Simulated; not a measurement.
# HfSiO4 (Hafnon): the gap up the ladder of methods, part 3 of 3

Aim: the gap of HfSiO4 (Hafnon) at several levels of theory on one structure, with the time that each takes.

Density functionals, hybrids and G0W0, plane waves, PAW. Known limits of the many-body steps: finite bands, screening cutoff and k mesh; no spin-orbit coupling in G0W0.

So far. Step 10 (G0W0@HSE06, 4×4×4 mesh, 328 empty bands, screening to …): Over all 13 irreducible mesh points the G0W0 gap is 8.250 eV, from k = Γ to k = (0.000, 0.000, -0.500). The HSE06 gap of this run on the mesh is 7.285 eV. Other states bound it: the two that bound the G0W0 gap lie 7.292 eV apart in HSE06, so state for state the correction is 8.250 − 7.292 = +0.958 eV, while gap against gap it is 8.250 − 7.285 = +0.965 eV.

In doubt: masses and optical values from hybrid runs of this build are listed as unsure (steps 10, 11), which bears on the screening that GW takes from such a start.

### Step 12. All levels together

Each gap is the least one over the points named; times are wall times on shared hosts, not benchmarks. A G0W0 time includes the run's own self-consistent start. Runs with listed points see these and the mesh alone, so an edge that moves elsewhere is missed. Rows marked * are further runs, not shown as steps, whose inputs differ from the G0W0 step on the same start in the columns given; solver thresholds can differ too.

| level | mesh | files, cutoff | bands summed, screening | points | gap (eV) | valence top | conduction bottom | least direct gap (eV) | time |
| --- | --- | --- | --- | --- | --- | --- | --- | --- | --- |
| LDA | 6×6×6 | soft_1 PAW, 420 eV | - | mesh and listed points | 5.267 | (0.046, 0.046, -0.046) | (0.200, 0.300, 0.200) | 5.640 | 8.6 s |
| PBE | 6×6×6 | soft_1 PAW, 420 eV | - | mesh and path | 5.453 | (0.046, 0.046, -0.046) | (0.200, 0.300, 0.200) | 5.818 | 8.8 s |
| PBE+SOC | 6×6×6 | soft_1 PAW, 420 eV | - | mesh and listed points | 5.447 | (0.046, 0.046, -0.046) | (0.200, 0.300, 0.200) | 5.811 | 16 s |
| r2SCAN | 6×6×6 | soft_1 PAW, 500 eV | - | mesh and listed points | 6.022 | (0.046, 0.046, -0.046) | (0.200, 0.300, 0.200) | 6.391 | 7.1 s |
| HSE06 | 4×4×4 | soft_1 PAW, 420 eV | - | mesh and listed points | 7.273 | (0.046, 0.046, -0.046) | (0.200, 0.300, 0.200) | 7.673 | 31 s |
| PBE0 | 4×4×4 | soft_1 PAW, 420 eV | - | mesh and listed points | 8.048 | (0.046, 0.046, -0.046) | (0.200, 0.300, 0.200) | 8.450 | 45 s |
| DDH-PBE0 | 4×4×4 | soft_1 PAW, 420 eV | - | mesh and listed points | 8.093 | (0.046, 0.046, -0.046) | (0.200, 0.300, 0.200) | 8.496 | 70 s |
| G0W0@PBE* | 4×4×4 | soft_1 PAW, 420 eV | 170, 54 eV | 12 of 13 irreducible mesh points | 7.614 | Γ | (0.000, 0.000, -0.500) | 7.980 | 14 s |
| G0W0@PBE* | 4×4×4 | soft_1 PAW, 420 eV | 382, 108 eV | 12 of 13 irreducible mesh points | 7.472 | Γ | (0.000, 0.000, -0.500) | 7.966 | 27 s |
| G0W0@PBE | 4×4×4 | soft_1 PAW, 420 eV | 760, 180 eV | 12 of 13 irreducible mesh points | 7.555 | Γ | (0.000, 0.000, -0.500) | 8.033 | 50 s |
| G0W0@PBE* | 2×2×2 | soft_1 PAW, 420 eV | 382, 108 eV | all 4 irreducible mesh points | 7.467 | Γ | (0.000, 0.000, -0.500) | 7.961 | 10 s |
| G0W0@HSE06 | 4×4×4 | soft_1 PAW, 420 eV | 382, 108 eV | all 13 irreducible mesh points | 8.250 | Γ | (0.000, 0.000, -0.500) | 8.741 | 55 s |
| G0W0@PBE0 | 4×4×4 | soft_1 PAW, 420 eV | 382, 108 eV | all 13 irreducible mesh points | 8.472 | Γ | (0.000, 0.000, -0.500) | 8.964 | 69 s |

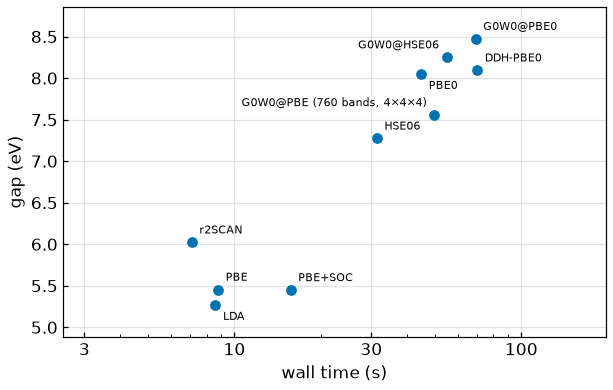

Gap against wall time for the runs shown as steps.

### Step 13. Outcome

```
LDA, over mesh and listed points                                   : 5.267 eV
PBE, over mesh and path                                            : 5.453 eV
PBE+SOC, over mesh and listed points                               : 5.447 eV
r2SCAN, over mesh and listed points                                : 6.022 eV
HSE06, over mesh and listed points                                 : 7.273 eV
PBE0, over mesh and listed points                                  : 8.048 eV
DDH-PBE0, over mesh and listed points                              : 8.093 eV
G0W0@PBE (760 bands, 4×4×4), over 12 of 13 irreducible mesh points : 7.555 eV
G0W0@HSE06, over all 13 irreducible mesh points                    : 8.250 eV
G0W0@PBE0, over all 13 irreducible mesh points                     : 8.472 eV
known limits                                                       : finite bands, screening cutoff and k mesh; no spin-orbit coupling in G0W0
```

**Reading.** The rows run from 5.267 eV (LDA) to 8.472 eV (G0W0@PBE0). They differ in mesh, plane-wave cutoff, bands and screening cutoff of G0W0 and the points over which the gap was sought as well as in level, so only pairs that share these are like for like. PBE against LDA: 5.453 − 5.267 = +0.186 eV, with the same mesh, files and cutoff, and both edges at the same k points. PBE+SOC against PBE: 5.447 − 5.453 = −0.006 eV, with the same mesh, set of files (read in its fully relativistic form for the spin-orbit run) and cutoff, and both edges at the same k points. The spin-orbit run sees mesh and listed points alone, so its gap is an upper bound: the coupling can move an edge off these points, and the change over the zone, its sign included where it is small, is not known. PBE0 against HSE06: 8.048 − 7.273 = +0.775 eV, with the same mesh, files and cutoff, and both edges at the same k points. DDH-PBE0 against PBE0: 8.093 − 8.048 = +0.045 eV, with the same mesh, files and cutoff, and both edges at the same k points. G0W0@HSE06 against G0W0@PBE with 382 bands: 8.250 − 7.472 = +0.778 eV, with the same mesh, files and cutoffs, and both edges at the same k points. G0W0@PBE0 against G0W0@HSE06 with 382 bands: 8.472 − 8.250 = +0.222 eV, with the same mesh, files and cutoffs, and both edges at the same k points. The dielectric-dependent hybrid took 0.254 of exact exchange, against 0.25 in PBE0. G0W0@PBE (760 bands, 4×4×4) moves the gap of its own start on the mesh by 7.555 − 5.472 = +2.083 eV, between the same two levels. Over mesh and path, PBE puts the valence top at k = (0.046, 0.046, -0.046) and conduction bottom at k = (0.200, 0.300, 0.200), where no G0W0 correction was computed. The G0W0 gap over the whole zone is therefore not known from this run; at its settings it can only be equal to or under the 7.555 eV found, and no correction is carried over from another point. For the start itself the gap is 5.453 eV over mesh and path and 5.472 eV on the mesh of the G0W0 run, in runs that differ in mesh (6×6×6 and 4×4×4). G0W0@HSE06 moves the gap of its own start on the mesh by 8.250 − 7.285 = +0.965 eV, with other states at the edges (they lie 7.292 eV apart at the start). Over mesh and listed points, HSE06 puts the valence top at k = (0.046, 0.046, -0.046) and conduction bottom at k = (0.200, 0.300, 0.200), where no G0W0 correction was computed. The G0W0 gap over the whole zone is therefore not known from this run; at its settings it can only be equal to or under the 8.250 eV found, and no correction is carried over from another point. For the start itself the gap is 7.273 eV over mesh and listed points and 7.285 eV on the mesh of the G0W0 run. G0W0@PBE0 moves the gap of its own start on the mesh by 8.472 − 8.061 = +0.411 eV, with other states at the edges (they lie 8.065 eV apart at the start). Over mesh and listed points, PBE0 puts the valence top at k = (0.046, 0.046, -0.046) and conduction bottom at k = (0.200, 0.300, 0.200), where no G0W0 correction was computed. The G0W0 gap over the whole zone is therefore not known from this run; at its settings it can only be equal to or under the 8.472 eV found, and no correction is carried over from another point. For the start itself the gap is 8.048 eV over mesh and listed points and 8.061 eV on the mesh of the G0W0 run. What spin-orbit coupling does to the G0W0 levels was not computed, so no sum with the G0W0 gap is formed. For G0W0@PBE: from 170 bands and 54 eV to 760 bands and 180 eV the gap moves by 7.555 − 7.614 = −0.059 eV (rung by rung 7.614, 7.472, 7.555 eV); bands and screening cutoff rise together, so their parts are not told apart. The gap turns back along the series (7.614, 7.472, 7.555 eV), so no line is drawn and the limit is not known. The other G0W0 rows are shown at one basis each (382 bands), so their distance from the limit is not known here. With the 2×2×2 mesh in place of the 4×4×4 mesh and all else as in the G0W0@PBE row with 382 bands, the gap differs by 7.467 − 7.472 = −0.005 eV, and that of the start by 5.466 − 5.472 = −0.006 eV. The G0W0 runs are scalar-relativistic. G0W0@PBE runs of this series with other atomic data on the same mesh, not shown as steps, give 7.468 eV (hard PAW, 930 eV, 382 bands, screening to 108 eV; the table's row with the same empty bands and screening cutoff has 7.472 eV); where bands and cutoffs differ too, the part of the files is not isolated.

Measured cost of this study's runs, whether or not they are used above (HfSiO4, 12 atoms), all on 1 × NVIDIA H100 80GB HBM3 (shared by up to 3 runs) with 4 threads of AMD EPYC 7R13 (Zen 3), shared host:

| run | level | k-mesh | cutoff | empty bands | screening cutoff | frequencies | runs | wall time |
| --- | --- | --- | --- | --- | --- | --- | --- | --- |
| SCF and bands | PBE | 6×6×6 | 420 eV | – | – | – | 1 | 8.8 s |
| G0W0 | PBE | 2×2×2 to 4×4×4 | 420 eV to 1240 eV | 116 to 706 | 54 eV to 180 eV | contour deformation; plasmon pole | 7 | 10 to 50 s each |
| SCF and bands | HSE06 | 4×4×4 | 420 eV | – | – | – | 1 | 31 s |
| SCF and bands | r2SCAN | 6×6×6 | 500 eV | – | – | – | 1 | 7.1 s |
| SCF and bands | PBE, spin-orbit | 6×6×6 | 420 eV | – | – | – | 1 | 16 s |
| G0W0 | HSE06 | 4×4×4 | 420 eV | 328 | 108 eV | contour deformation | 1 | 55 s |
| SCF and optical response | PBE | 6×6×6 | 420 eV | – | – | – | 1 | 29 s |
| dielectric response | PBE | 6×6×6 | 420 eV | – | – | – | 1 | 51 s |
| G0W0 | r2SCANh | 4×4×4 | 500 eV | 292 | 100 eV | contour deformation | 1 | 64 s |
| G0W0 (altered settings) | PBE | 1×1×1 | 420 eV | 135 | 60 eV | contour deformation | 1 | 9.1 s |
| SCF and bands | PBE0 | 4×4×4 | 420 eV | – | – | – | 1 | 45 s |
| SCF and bands | LDA | 6×6×6 | 420 eV | – | – | – | 1 | 8.6 s |
| G0W0 | PBE0 | 4×4×4 | 420 eV | 328 | 108 eV | contour deformation | 1 | 69 s |
| SCF and bands | dielectric-dependent PBE0 | 4×4×4 | 420 eV | – | – | – | 1 | 70 s |

[Paths, hosts, dates, memory and timing lines, banners, echoed tables and standing remarks are left out of the program output.]

[Logs are printed without paths, hosts, clocks, repeated set-up lines and the standing remarks that a program may print on its own settings, such as how far it seeks lower states.]

[Runs of the session that timed out or met a known fault of the program may be left out.]

[Cells called generated may have been cut or substituted from an entry of the Crystallography Open Database or the Materials Project.]

[Hosts, paths, dates, database ids (printed as entryN), source tags and the programs' standing remarks are cut or masked in the printed files.]

[Where an RPA ε∞ is given, it is that of the G0W0 mesh and is not shown converged in it. Names of k-points follow the symmetry that the program found, which can be lower than the space group named. Band edges on a path are those of the sampled points; other points can move an edge, and change direct to indirect where valleys lie close.]

[Hybrid gaps are those of their k-mesh and are not shown converged in it.]
